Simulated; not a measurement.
**Charge state −2 of Co_Si in Si (Fd-3m)**

How does the lattice of Si (Fd-3m) respond to Co_Si at charge −2, and which states lie at the filling edge? The model is a cell of 72 host atoms with 1 Si taken out and 1 Co put in.

Calculated with an electronic-structure code; plane-wave PAW DFT, PBEsol; relaxation and single points of a defect supercell at fixed charge in a uniform background.

In doubt: warnings of the run leave room for a lower electronic state, so energies may not be the lowest and differences between runs may mislead.

### Step 1. The structure

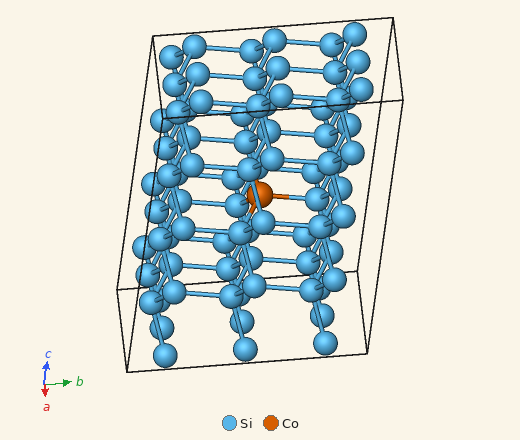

The cell as given, slightly off an axis (silicon blue, cobalt orange). Some periodic images of atoms are drawn too.

The cell holds 72 atoms: 71 Si and 1 Co. Cell: a = 11.527 Å, b = 11.527 Å, c = 15.369 Å, α = 60.0°, β = 60.0°, γ = 60.0°. It derives from Si (space group Fd-3m). Nearest the centre at fractional (0.583, 0.583, 0.438): Co35 at 0.00 Å, Si38 at 2.35 Å, Si60 at 2.35 Å, Si44 at 2.35 Å, Si36 at 2.35 Å, Si59 at 3.84 Å, Si57 at 3.84 Å, Si43 at 3.84 Å. The cell carries charge −2.

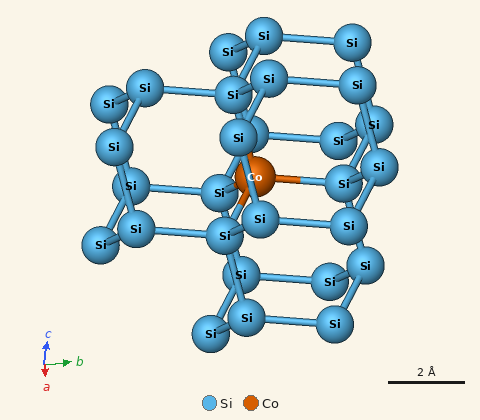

The atoms within 5 Å of the centre.

Structure file:

```xyz
72
Lattice="0.0000 8.1506 8.1506 8.1506 0.0000 8.1506 10.8674 10.8674 0.0000" Properties=species:S:1:pos:R:3 pbc="T T T"
Si    4.0753    4.0753    4.0753
Si    2.7169    2.7169    2.7169
Si    6.7922    6.7922    4.0753
Si    5.4337    5.4337    2.7169
Si    9.5090    9.5090    4.0753
Si    8.1506    8.1506    2.7169
Si   12.2259   12.2259    4.0753
Si   10.8674   10.8674    2.7169
Si    6.7922    4.0753    6.7922
Si    5.4337    2.7169    5.4337
Si    9.5090    6.7922    6.7922
Si    8.1506    5.4337    5.4337
Si   12.2259    9.5090    6.7922
Si   10.8674    8.1506    5.4337
Si   14.9427   12.2259    6.7922
Si   13.5843   10.8674    5.4337
Si    9.5090    4.0753    9.5090
Si    8.1506    2.7169    8.1506
Si   12.2259    6.7922    9.5090
Si   10.8674    5.4337    8.1506
Si   14.9427    9.5090    9.5090
Si   13.5843    8.1506    8.1506
Si   17.6596   12.2259    9.5090
Si   16.3012   10.8674    8.1506
Si    4.0753    6.7922    6.7922
Si    2.7169    5.4337    5.4337
Si    6.7922    9.5090    6.7922
Si    5.4337    8.1506    5.4337
Si    9.5090   12.2259    6.7922
Si    8.1506   10.8674    5.4337
Si   12.2259   14.9427    6.7922
Si   10.8674   13.5843    5.4337
Si    6.7922    6.7922    9.5090
Si    5.4337    5.4337    8.1506
Co    9.5090    9.5090    9.5090
Si    8.1506    8.1506    8.1506
Si   12.2259   12.2259    9.5090
Si   10.8674   10.8674    8.1506
Si   14.9427   14.9427    9.5090
Si   13.5843   13.5843    8.1506
Si    9.5090    6.7922   12.2259
Si    8.1506    5.4337   10.8674
Si   12.2259    9.5090   12.2259
Si   10.8674    8.1506   10.8674
Si   14.9427   12.2259   12.2259
Si   13.5843   10.8674   10.8674
Si   17.6596   14.9427   12.2259
Si   16.3012   13.5843   10.8674
Si    4.0753    9.5090    9.5090
Si    2.7169    8.1506    8.1506
Si    6.7922   12.2259    9.5090
Si    5.4337   10.8674    8.1506
Si    9.5090   14.9427    9.5090
Si    8.1506   13.5843    8.1506
Si   12.2259   17.6596    9.5090
Si   10.8674   16.3012    8.1506
Si    6.7922    9.5090   12.2259
Si    5.4337    8.1506   10.8674
Si    9.5090   12.2259   12.2259
Si    8.1506   10.8674   10.8674
Si   12.2259   14.9427   12.2259
Si   10.8674   13.5843   10.8674
Si   14.9427   17.6596   12.2259
Si   13.5843   16.3012   10.8674
Si    9.5090    9.5090   14.9427
Si    8.1506    8.1506   13.5843
Si   12.2259   12.2259   14.9427
Si   10.8674   10.8674   13.5843
Si   14.9427   14.9427   14.9427
Si   13.5843   13.5843   13.5843
Si   17.6596   17.6596   14.9427
Si   16.3012   16.3012   13.5843
```

Known beforehand: the electronic dielectric constant, 13.29, and the static one, 13.29, computed on the host (DFPT, PBEsol).

The cell's shortest repeat is 11.5 Å.

Spin is on, and the cell's moment is fixed at 1 μB.

### Step 2. Relaxation, PBEsol

Each atom starts 0.05 Å or so off its site in a random direction: a symmetric start keeps its symmetry, and would miss off-centre moves and Jahn–Teller distortions. Forces are taken at the zone centre alone. The cell holds 2 electrons more than the neutral one, with a uniform background that keeps it neutral on the whole. The electron count is odd, so at least one spin is unpaired; this run locks the moment at 1 μB.

qm2_M1.relax/input.yaml

```yaml
crystal:
  lattice:
    - [0.0, 2.71686156, 2.71686156]
    - [2.71686156, 0.0, 2.71686156]
    - [2.71686156, 2.71686156, 0.0]
  atoms:
    - { symbol: Si, position: [0.75, 0.75, 0.75] }
    - { symbol: Si, position: [0.5, 0.5, 0.5] }
  supercell: [3, 3, 4]
  defects: [{ substitution: { at: 34, symbol: Co } }]
total_charge: -2
basis:
  ecutwfc: 420
  xc_grid: 2
hamiltonian:
  xc: pbesol
kpoints:
  mp_grid: { grid: [1, 1, 1] }
magnetization:
  spin_polarized: true
  initial_magnetization: 1
  spin_locking: { lock_magnetization: hard }
scf:
  occupations: { method: fixed }
  max_iter: 100
output:
  forces: true
  charged_corrections: { epsilon: 13.29, static_epsilon: 13.29 }
relax:
  f_tol: 0.01
  max_steps: 80
  random_displacement: { amplitude: 0.05, seed: 5781 }
checkpoint:
  write: "../qm2_M1.relax.run"
  compress: false
  write_wavefunctions: true
  write_every: 100000
```

Run with:

```sh
dft run input.yaml --threads 4 --pin off --max-ram 6594MiB --backend cpu --events-out ev --progress --plain --runs-dir out
```

Numbers of over 12 decimals in the logs are rounded to 6 here.

The log of the run:

```text
[... repeated set-up lines and file paths are left out, and long positions are rounded to six places ...]
Engine: dft, aarch64-unknown-linux-gnu
Pseudopotentials: kind: paw
Pseudopotential: Si, paw, valence charge 4, recommended cutoff 420 eV (normal), Si.paw
Pseudopotential: Co, paw, valence charge 17, recommended cutoff 420 eV (normal), Co.paw
Functional definition: PBEsol
  exchange = pbesol_x
  correlation = pbesol_c
Crystal: 72 atoms, lattice volume = 1443.893 Å³
Basis set: ecut = 420 eV, 28153 PW (Γ), exchange–correlation on 160×160×216 points (8 copies of the dense FFT grid, shifted against one another)
Bands: 224, of which v1, the nominal top of the filled ones, is band 152 counted from 1 (151 counted from 0)
Symmetry: 1 space group operations
k-points: 1
Non-local potential: Si, projectors of the file, l = 0: 2, l = 1: 2, l = 2: 2
Non-local potential: Co, projectors of the file, l = 0: 3, l = 1: 2, l = 2: 3, l = 3: 1
PAW form: soft (Blöchl's): semilocal exchange-correlation on the pseudo side does not see the compensation charge
PAW frozen core: Si, regenerated for the run's functional, and the local potential with it (the file was generated under x = pbe(κ = 0.804, μ = 0.219515), c = pbe(β = 0.066725))
PAW frozen core: Co, regenerated for the run's functional, and the local potential with it (the file was generated under x = pbe(κ = 0.804, μ = 0.219515), c = pbe(β = 0.066725))
PAW one-centre angular grid: Si, 110 points (default); XC on 64 Gauss nodes
PAW one-centre angular grid: Co, 590 points (default); XC on 64 Gauss nodes
Initial density: superposition of atomic densities (chi_scale 0.1, normalization cell)
Starting moments: Σ|m| = 1 μB on 72 of 72 sites
Initial wavefunctions: pseudopotential atomic-orbital guess
Functional: x = pbesol(κ = 0.804, μ = 0.123457), c = pbesol(β = 0.046)
SCF iter   1: F=—  HF=-49199.556040 eV  |F-HF|=—  |Δ(HF+E_count)|=         —  Δρ=2.39e-2 (↑2.37e-2 ↓2.39e-2)  dr2=3.05e1  dr2_m=2.63e-3  M=1.000 μB ∫|m|=1.001 μB  β_m=0.30  ethr=3.10e-3  ⟨swp⟩=5.0  Hψ=1544  notcnv=0  defer=134
preconditioner: auto → Resta (q_TF=auto, 2.103 Å⁻¹)  ε∞=6.0  [insulator: Δε(μ)=0.026 eV  Ē_g=7.543 eV  n_scr=228 (ndim 8)  ℏωp=16.8 eV  f_vac=0.000  ε∞_Penn≈6.0]
spin=Collinear: Resta preconditioning applied to the charge; magnetization (m = ρ↑ − ρ↓) channel mixes plain (no charge-response kernel on spin).
SCF iter   2: F=—  HF=-49196.070224 eV  |F-HF|=—  |Δ(HF+E_count)|=    3.49e0  Δρ=2.30e-2 (↑2.29e-2 ↓2.30e-2)  dr2=2.75e1  dr2_m=2.17e-3  M=1.000 μB ∫|m|=1.009 μB  β_m=0.55  ethr=3.10e-3  ⟨swp⟩=2.0  Hψ=484  notcnv=0  defer=134
SCF iter   3: F=—  HF=-49203.430651 eV  |F-HF|=—  |Δ(HF+E_count)|=    7.36e0  Δρ=4.44e-2 (↑4.44e-2 ↓4.40e-2)  dr2=1.11e2  dr2_m=1.37e-2  M=1.000 μB ∫|m|=1.012 μB  β_m=0.21  ethr=3.10e-3  ⟨swp⟩=4.0  Hψ=1285  notcnv=0  defer=137  recentre
SCF iter   4: F=—  HF=-49193.488632 eV  |F-HF|=—  |Δ(HF+E_count)|=    9.94e0  Δρ=2.08e-2 (↑2.08e-2 ↓1.96e-2)  dr2=2.84e1  dr2_m=1.67e-2  M=1.000 μB ∫|m|=1.045 μB  β_m=0.46  ethr=3.10e-3  ⟨swp⟩=4.0  Hψ=793  notcnv=0  defer=136
SCF iter   5: F=—  HF=-49191.627754 eV  |F-HF|=—  |Δ(HF+E_count)|=    1.86e0  Δρ=1.19e-2 (↑1.12e-2 ↓1.19e-2)  dr2=8.73e0  dr2_m=7.86e-3  M=1.000 μB ∫|m|=1.075 μB  β_m=0.42  ethr=3.10e-3  ⟨swp⟩=1.5  Hψ=468  notcnv=0  defer=137
SCF iter   6: F=—  HF=-49191.139345 eV  |F-HF|=—  |Δ(HF+E_count)|=   4.88e-1  Δρ=2.09e-3 (↑2.09e-3 ↓2.05e-3)  dr2=2.70e-1  dr2_m=2.00e-3  M=1.000 μB ∫|m|=1.152 μB  β_m=0.71  ethr=2.88e-3  ⟨swp⟩=3.0  Hψ=341  notcnv=0  defer=134
SCF iter   7: F=—  HF=-49191.174474 eV  |F-HF|=—  |Δ(HF+E_count)|=   3.51e-2  Δρ=2.63e-3 (↑2.11e-3 ↓2.63e-3)  dr2=3.14e-1  dr2_m=1.30e-3  M=1.000 μB ∫|m|=1.209 μB  β_m=0.71  ethr=8.91e-5  ⟨swp⟩=3.0  Hψ=590  notcnv=0  defer=141
SCF iter   8: F=—  HF=-49191.165536 eV  |F-HF|=—  |Δ(HF+E_count)|=   8.94e-3  Δρ=1.35e-3 (↑1.35e-3 ↓6.42e-4)  dr2=8.13e-2  dr2_m=1.95e-3  M=1.000 μB ∫|m|=1.282 μB  β_m=0.76  ethr=8.91e-5  ⟨swp⟩=3.0  Hψ=384  notcnv=0  defer=141
SCF iter   9: F=—  HF=-49191.167709 eV  |F-HF|=—  |Δ(HF+E_count)|=   2.17e-3  Δρ=7.81e-4 (↑7.81e-4 ↓4.72e-4)  dr2=1.04e-2  dr2_m=4.65e-3  M=1.000 μB ∫|m|=1.492 μB  β_m=0.88  ethr=2.68e-5  ⟨swp⟩=2.5  Hψ=347  notcnv=0  defer=141
SCF iter  10: F=—  HF=-49191.170929 eV  |F-HF|=—  |Δ(HF+E_count)|=   3.22e-3  Δρ=7.26e-4 (↑6.49e-4 ↓7.26e-4)  dr2=3.65e-3  dr2_m=6.05e-3  M=1.000 μB ∫|m|=1.692 μB  β_m=0.94  ethr=3.44e-6  ⟨swp⟩=3.0  Hψ=485  notcnv=0  defer=141
SCF iter  11: F=—  HF=-49191.175427 eV  |F-HF|=—  |Δ(HF+E_count)|=   4.50e-3  Δρ=8.06e-4 (↑4.69e-4 ↓8.06e-4)  dr2=4.60e-3  dr2_m=4.99e-3  M=1.000 μB ∫|m|=1.919 μB  β_m=0.40  ethr=1.20e-6  ⟨swp⟩=3.0  Hψ=627  notcnv=0  defer=141
SCF iter  12: F=—  HF=-49191.178570 eV  |F-HF|=—  |Δ(HF+E_count)|=   3.14e-3  Δρ=1.08e-3 (↑2.26e-4 ↓1.08e-3)  dr2=2.35e-2  dr2_m=2.57e-3  M=1.000 μB ∫|m|=2.057 μB  β_m=0.22  ethr=1.20e-6  ⟨swp⟩=3.5  Hψ=629  notcnv=0  defer=141  recentre
SCF iter  13: F=—  HF=-49191.176419 eV  |F-HF|=—  |Δ(HF+E_count)|=   2.15e-3  Δρ=5.55e-4 (↑5.55e-4 ↓3.95e-4)  dr2=2.49e-3  dr2_m=2.54e-3  M=1.000 μB ∫|m|=1.996 μB  β_m=0.59  ethr=1.20e-6  ⟨swp⟩=2.5  Hψ=658  notcnv=0  defer=141
SCF iter  14: F=—  HF=-49191.179068 eV  |F-HF|=—  |Δ(HF+E_count)|=   2.65e-3  Δρ=3.25e-4 (↑3.25e-4 ↓2.95e-4)  dr2=3.08e-3  dr2_m=4.07e-4  M=1.000 μB ∫|m|=2.292 μB  β_m=0.71  ethr=8.20e-7  ⟨swp⟩=3.5  Hψ=743  notcnv=0  defer=141
SCF iter  15: F=—  HF=-49191.179732 eV  |F-HF|=—  |Δ(HF+E_count)|=   6.64e-4  Δρ=2.29e-4 (↑2.29e-4 ↓8.87e-5)  dr2=4.58e-4  dr2_m=2.97e-4  M=1.000 μB ∫|m|=2.178 μB  β_m=0.82  ethr=8.20e-7  ⟨swp⟩=2.5  Hψ=762  notcnv=0  defer=141
SCF iter  16: F=—  HF=-49191.179722 eV  |F-HF|=—  |Δ(HF+E_count)|=   1.02e-5  Δρ=1.16e-4 (↑1.16e-4 ↓7.95e-5)  dr2=2.49e-4  dr2_m=9.13e-5  M=1.000 μB ∫|m|=2.259 μB  β_m=0.91  ethr=1.51e-7  ⟨swp⟩=3.0  Hψ=676  notcnv=0  defer=141
SCF iter  17: F=—  HF=-49191.179887 eV  |F-HF|=—  |Δ(HF+E_count)|=   1.66e-4  Δρ=5.62e-5 (↑2.02e-5 ↓5.62e-5)  dr2=7.55e-5  dr2_m=1.28e-5  M=1.000 μB ∫|m|=2.234 μB  β_m=0.91  ethr=8.22e-8  ⟨swp⟩=3.0  Hψ=618  notcnv=0  defer=141
SCF iter  18: F=—  HF=-49191.179905 eV  |F-HF|=—  |Δ(HF+E_count)|=   1.74e-5  Δρ=1.36e-5 (↑1.36e-5 ↓1.16e-5)  dr2=7.60e-6  dr2_m=1.44e-6  M=1.000 μB ∫|m|=2.224 μB  β_m=0.95  ethr=2.49e-8  ⟨swp⟩=2.5  Hψ=612  notcnv=0  defer=141
SCF iter  19: F=—  HF=-49191.179907 eV  |F-HF|=—  |Δ(HF+E_count)|=   2.35e-6  Δρ=3.65e-6 (↑3.65e-6 ↓2.84e-6)  dr2=4.25e-7  dr2_m=8.53e-8  M=1.000 μB ∫|m|=2.219 μB  β_m=0.93  ethr=8.25e-10  ⟨swp⟩=3.0  Hψ=1345  notcnv=0
[...]
[... the SCF cycles and remarks between the steps are left out from here to the last step ...]
relax step   2: F+E_penalty+E_count = -49192.50216109 eV  Δ(F+E_penalty+E_count) = -1.322e0 eV  max|allowed force component| = 8.864e-1 eV/Å  Δτ_max = 0.1237 Å  (46 SCF iters, dr2 threshold 1.00e-4 eV, accepted)
relax step   3: F+E_penalty+E_count = -49192.77969230 eV  Δ(F+E_penalty+E_count) = -2.775e-1 eV  max|allowed force component| = 2.165e-1 eV/Å  Δτ_max = 0.1319 Å  (14 SCF iters, accepted)
relax step   4: F+E_penalty+E_count = -49192.80734822 eV  Δ(F+E_penalty+E_count) = -2.766e-2 eV  max|allowed force component| = 8.205e-2 eV/Å  Δτ_max = 0.0344 Å  (10 SCF iters, accepted)
relax step   5: F+E_penalty+E_count = -49192.81358580 eV  Δ(F+E_penalty+E_count) = -6.238e-3 eV  max|allowed force component| = 1.991e-2 eV/Å  Δτ_max = 0.0332 Å  (10 SCF iters, accepted)
SCF iter   1: F=—  HF=-49192.813663 eV  |F-HF|=—  |Δ(HF+E_count)|=         —  Δρ=9.78e-5 (↑9.78e-5 ↓9.23e-5)  dr2=4.44e-4  dr2_m=3.55e-6  M=1.000 μB ∫|m|=1.128 μB  β_m=0.30  ethr=1.62e-6  ⟨swp⟩=5.0  Hψ=1011  notcnv=0  defer=141
SCF iter   2: F=—  HF=-49192.813650 eV  |F-HF|=—  |Δ(HF+E_count)|=   1.27e-5  Δρ=7.87e-5 (↑7.87e-5 ↓7.61e-5)  dr2=2.74e-4  dr2_m=2.01e-6  M=1.000 μB ∫|m|=1.128 μB  β_m=0.55  ethr=1.46e-7  ⟨swp⟩=1.0  Hψ=464  notcnv=0  defer=141
SCF iter   3: F=—  HF=-49192.813653 eV  |F-HF|=—  |Δ(HF+E_count)|=   3.38e-6  Δρ=1.81e-4 (↑1.81e-4 ↓1.80e-4)  dr2=1.76e-3  dr2_m=7.71e-7  M=1.000 μB ∫|m|=1.128 μB  β_m=0.37  ethr=9.06e-8  ⟨swp⟩=2.0  Hψ=621  notcnv=0  defer=130  recentre
SCF iter   4: F=—  HF=-49192.813653 eV  |F-HF|=—  |Δ(HF+E_count)|=   7.54e-7  Δρ=1.55e-5 (↑1.55e-5 ↓1.41e-5)  dr2=1.01e-5  dr2_m=2.28e-7  M=1.000 μB ∫|m|=1.127 μB  β_m=0.54  ethr=9.06e-8  ⟨swp⟩=2.0  Hψ=621  notcnv=0  defer=131
SCF iter   5: F=—  HF=-49192.814000 eV  |F-HF|=—  |Δ(HF+E_count)|=   3.47e-4  Δρ=4.48e-6 (↑4.48e-6 ↓3.83e-6)  dr2=9.42e-7  dr2_m=3.60e-8  M=1.000 μB ∫|m|=1.127 μB  β_m=0.77  ethr=3.32e-9  ⟨swp⟩=3.0  Hψ=613  notcnv=0  defer=130
SCF iter   6: F=—  HF=-49192.814000 eV  |F-HF|=—  |Δ(HF+E_count)|=   2.07e-7  Δρ=3.40e-6 (↑3.40e-6 ↓2.68e-6)  dr2=4.64e-7  dr2_m=6.91e-9  M=1.000 μB ∫|m|=1.127 μB  β_m=0.89  ethr=3.11e-10  ⟨swp⟩=2.0  Hψ=621  notcnv=0  defer=130
SCF iter   7: F=—  HF=-49192.814000 eV  |F-HF|=—  |Δ(HF+E_count)|=   3.21e-8  Δρ=1.60e-6 (↑1.39e-6 ↓1.60e-6)  dr2=1.07e-7  dr2_m=1.11e-9  M=1.000 μB ∫|m|=1.127 μB  β_m=0.80  ethr=1.53e-10  ⟨swp⟩=2.0  Hψ=621  notcnv=0  defer=130
SCF iter   8: F=-49192.814000 eV  HF=-49192.814000 eV  |F-HF|=2.89e-9  |Δ(HF+E_count)|=   2.35e-9  Δρ=3.14e-7 (↑3.14e-7 ↓2.34e-7)  dr2=8.08e-9  dr2_m=2.65e-10  M=1.000 μB ∫|m|=1.127 μB  ethr=3.30e-11  ⟨swp⟩=3.5  Hψ=1063  notcnv=0
SCF 6 converged in 8 iterations: F = -49192.814000 eV  dr2 = 8.08e-9
relax step   6: F+E_penalty+E_count = -49192.81400000 eV  Δ(F+E_penalty+E_count) = -4.142e-4 eV  max|allowed force component| = 7.157e-3 eV/Å  Δτ_max = 0.0043 Å  (8 SCF iters, accepted)
NSCF: frozen V_eff on 1 k-points
the band table was solved once a step of the walk had ended and its energy, with any forces and stress, was formed, with the checks that follow a solve (2378 applications of the Hamiltonian). They found nothing against the state; [...]
SCF converged after 8 iterations
Stability checked in part: among states of this total moment the steps that led to this state did not find it unstable. No probe was made; neither looks for a lower state of another moment (fixed_total_moment; see scf.lower_state_search)
Magnetization: 1.0000 μB (152.0000 up, 151.0000 down)
Absolute magnetization: 1.1318 μB (∫|ρ↑−ρ↓|, with the PAW one-centre terms)
Spin contamination: 0.0007 ħ² per cell (⟨S²⟩ above its minimum at these occupations)
Per-site moments (μB) at R_I (Å): [(0.00489624, 0.968101), (0.00493104, 0.965554), (0.00480181, 0.968162), [... 69 left out ...]
Free energy (F): -49192.814000 eV
Harris-Foulkes:  -49192.814000 eV  (|F-HF|=2.89e-9)
Internal energy: -49192.814000 eV  (E = F + TS)
E sigma→0 (E₀):  -49192.814000 eV
Fermi energy:    6.827637 (↑ 6.827637, ↓ 6.657657) eV
--- Per-component energies (eV) ---
  E_band       = -95.040282
  E_kinetic    = 3362.206523
  E_local      = -7908.826456  (includes V_loc(G=0)·N_el)
  E_nonlocal   = 2306.060148
  E_hartree    = 3184.626237
  E_xc         = -4054.996362
  E_vxc        = -3549.863307  (∫ρ·V_xc dr)
  E_paw        = -36915.976152  (= ΣΔE_a)
  E_vpaw       = -673.868019  (= ΣTr[D̂ρ^β])
  E_aug_tail   = 0.000460  (compensation charges beyond the density's cutoff)
  E_ewald      = -9168.337624
  E_core_change = 2.429226  (= ΣΔE_core)
  E_smearing   = -0.000000  (= −TS)
  E_closure    = -0.000000  (closes the sum)
  E_deformation_potential = -25.175735  (in the stress; not in F)
  Σ components = -49192.814000   (vs F -49192.814000, Δ=0.00e0)
--- Forces (eV/Å), atoms counted from 1 ---
  atom   1  Si    -0.00072768     0.00076997     0.00223161
  atom   2  Si     0.00324764     0.00131315     0.00181516
  [... 30 atoms left out ...]
  atom  33  Si    -0.00317769    -0.00315487    -0.00029938
  [... 1 atom left out ...]
  atom  35  Co     0.00629008     0.00593211    -0.00306624
  atom  36  Si    -0.00060563    -0.00017807    -0.00263683
  [... 1 atom left out ...]
  atom  38  Si     0.00133013     0.00044575     0.00284650
  [... 2 atoms left out ...]
  atom  41  Si    -0.00462001    -0.00715666     0.00219396
  [... 1 atom left out ...]
  atom  43  Si    -0.00029029     0.00139126     0.00033995
  atom  44  Si     0.00502773     0.00352961    -0.00472542
  [... 12 atoms left out ...]
  atom  57  Si    -0.00546501    -0.00298558     0.00506400
  [... 1 atom left out ...]
  atom  59  Si    -0.00062405    -0.00018143    -0.00195261
  atom  60  Si     0.00093304     0.00359573    -0.00238201
  [... 12 atoms left out ...]
  max |Σ_I F_I| component: 6.86e-6 eV/Å
--- Charged-cell corrections in eV (Makov–Payne, q = -2.000 e, ε = 13.290) ---
  F (periodic)     = -49192.814000  (uncorrected; the corrections below are reported, never added to it)
  E_corr1          = +0.544943  (monopole, q²α_M/2εL)
  F Makov-Payne    = -49192.269057  (F + E_corr1; no measured alignment; for a localised charge, not one spread in a band: unchecked)
  no potential alignment in this run, which stands beside a crystal: run the host's input off dft write-host-input, and read the two finished runs by dft place-levels (neither reads a slab, a wire or a sheet, whose cell leaves a vacuum)
--- Band table (eV) ---
  k-point 0 ↑: bands = ["-87.7860", "-51.3387", "-51.2436", "-51.1400", [... 216 left out ...] "10.2517", "10.2788", "10.2894", "10.3729"]
  k-point 0 ↓: bands = ["-87.7772", "-51.3211", "-51.2371", "-51.1382", [... 216 left out ...] "10.2631", "10.2886", "10.3141", "10.3955"]
--- Relaxed structure (6 steps of the walk, 6 accepted, 0 SCFs on fresh bases) ---
  F+E_penalty+E_count = -49192.81400000 eV   max|allowed force component| = 7.157e-3 eV/Å
  atoms:
    - { symbol: Si, position: [0.249929, 0.250154, 0.188099] }
    - { symbol: Si, position: [0.166308, 0.166442, 0.125849] }
    [... 30 atoms left out ...]
    - { symbol: Si, position: [0.583076, 0.583235, 0.194306] }
    [... 1 atom left out ...]
    - { symbol: Co, position: [0.582570, 0.582932, 0.446494] }
    - { symbol: Si, position: [0.506890, 0.507001, 0.382978] }
    [... 1 atom left out ...]
    - { symbol: Si, position: [0.494698, 0.494659, 0.622512] }
    [... 2 atoms left out ...]
    - { symbol: Si, position: [0.585197, 0.921090, 0.184282] }
    [... 1 atom left out ...]
    - { symbol: Si, position: [0.585302, 0.913659, 0.434982] }
    - { symbol: Si, position: [0.518839, 0.814248, 0.368337] }
    [... 12 atoms left out ...]
    - { symbol: Si, position: [0.920741, 0.585342, 0.184415] }
    [... 1 atom left out ...]
    - { symbol: Si, position: [0.913425, 0.585554, 0.435013] }
    - { symbol: Si, position: [0.813927, 0.518934, 0.368533] }
    [... 12 atoms left out ...]
```

The job ended after 2.7 min (4 threads of Arm Neoverse V2, shared host; peak memory 2.2 GiB).

(Continued in part 2 of 2.)

[Logs are printed without paths, hosts, clocks, repeated set-up lines and the standing remarks that a program may print on its own settings, such as how far it seeks lower states.]

[Hosts, paths, dates, database ids (printed as entryN), source tags and the programs' standing remarks are cut or masked in the printed files.]

[A defect's name tells the site on which it was built; relaxed atoms can leave that site.]

[For some hosts the program warned that the k-mesh of the response run may be too coarse for force constants and the static dielectric constant; such warnings are not shown here.]
